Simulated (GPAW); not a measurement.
# A resonance of the Ru L₃ edge of NbRu (Pm-3m) against bond length

The cell was scaled uniformly, with the atoms at fixed fractional places, and the Ru L₃ spectrum of atom 1 (8 Nb at 2.76 Å and 6 Ru at 3.18 Å (cube and octahedron, as in bcc, site symmetry m-3m) at V × 1) was computed each time (GPAW, LDA, excited-electron core hole (neutral cell), 8-atom cell with 5.5 Å between holes, 6×6×6 k points, dipole transitions, Gaussian full width 2 eV up to 4 eV, rising linearly to 3.5 eV at 25 eV). One of the maxima over 12 eV that can be followed through the series is drawn at random; its energy counts from each run's own zero, the lowest empty level, and is refined by a parabola through three grid points.

| volume | nearest distance R (Å) | maximum (eV) |
| --- | --- | --- |
| V × 0.91 | 2.672 | 14.35 |
| V × 1 | 2.757 | 13.92 |
| V × 1.03 | 2.785 | ? |
| V × 1.09 | 2.838 | 13.49 |

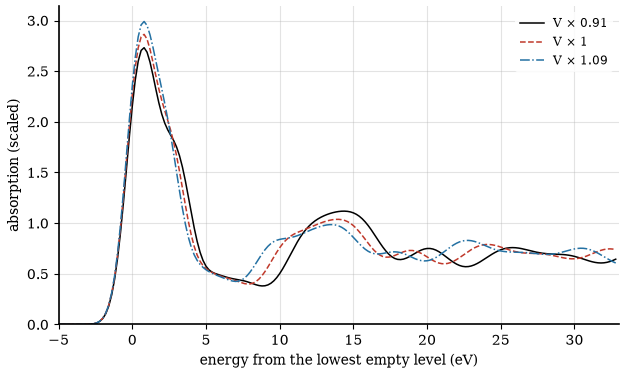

The spectra of the runs whose value is given.

Q: A scattering resonance should follow E = a + b/R². Fit this to the given rows and predict the maximum at V × 1.03.

With x = 1/R²: 0.14006, 0.13156 and 0.12416 Å⁻², mean 0.13193; the mean of E is 13.920 eV. Σ(x − x̄)(E − Ē) = 0.006837 and Σ(x − x̄)² = 0.0001266, so b = 54.0 eV Å² and a = 13.920 − 54.0 × 0.13193 = 6.80 eV. The line passes the given rows within 0.02 eV. At R = 2.785 Å, x = 0.12893 and E = 13.76 eV. The run gives 13.77 eV: the interpolation misses by -0.01 eV, against a total move of 0.86 eV over the series. The offset a shouldn't be read as the rule's energy origin: the zero itself moves with volume. Over so small a range of R any smooth trend fits this form. Only the L₃ part is meant: spin–orbit coupling of the core level isn't computed and the L₂ copy isn't added. The script folds with a Gaussian, whereas the core hole's own line is a Lorentzian, so the onset is too steep and the first peak too high.

Measured cost of this study's runs, whether or not they are used above (GPAW, LDA, NbRu, cutoff 430 eV), all on 2 MPI ranks of Arm Neoverse V1, shared host:

| run | atoms | k-mesh | spectrum's k-mesh | empty bands | core hole | wall time |
| --- | --- | --- | --- | --- | --- | --- |
| SCF | 2 | 8×8×8 | – | – | – | 9.7 s |
| core-level spectrum | 8 | 6×6×6 | 6×6×6 | 120 | XCH | 6.2 min |
| core-level spectrum | 8 | 6×6×6 | 6×6×6 | 113 | XCH | 5.4 min |
| core-level spectrum | 8 | 6×6×6 | 6×6×6 | 122 | XCH | 6.4 min |
| core-level spectrum | 8 | 5×5×5 | 6×6×6 | 127 | XCH | 6.2 min |

[Hosts, paths, dates, database ids (printed as entryN), source tags and the programs' standing remarks are cut or masked in the printed files.]

[Lists of maxima count a maximum above −3 eV only where it reaches 4 % of the highest in the window and stands out from its surroundings by 2 % of it (1.5 % where it reaches 55 %); shoulders and weaker maxima are passed over, and of the rest the first, up to two pre-edge ones and the few strongest are named.]
